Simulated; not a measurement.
# How much light AlN reflects

AlN in the hexagonal space group P6₃mc; a = 3.113 Å and c = 4.981 Å. The response was computed with r²SCAN, for independent particles, on a mesh of 12 × 12 × 6 k-points, with Gaussian lines of 0.17 eV full width. The curve follows from the dielectric function for the field across the optic axis.

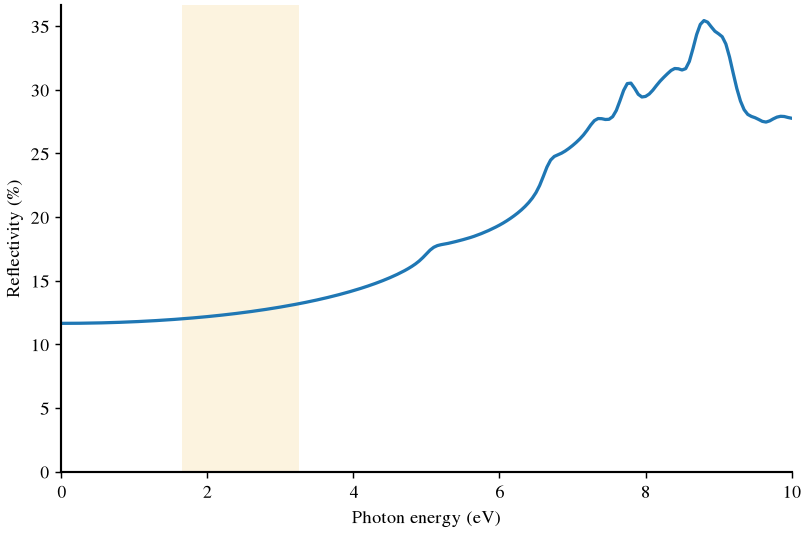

At normal incidence a surface in air reflects 12.2 % of light of 2.0 eV. In the range shown reflectivity peaks at 8.8 eV with 35 %. Visible light is shaded. All of it lies below the calculated gap, so a perfect crystal would be colourless at this level.

Small bumps, above all near the onset, can be left over from the k-mesh. Excitons, which would raise the index near the gap, are left out. Local fields are left out too. r²SCAN as a rule gives too small a gap, and with it too large a refractive index.

Cost of the run (SCF and optical response, r2SCAN, AlN, 4 atoms, k-mesh 8×8×5, cutoff 500 eV, dense mesh 12×12×6): 20 s of wall time on 4 threads of Arm Neoverse V1, shared host.
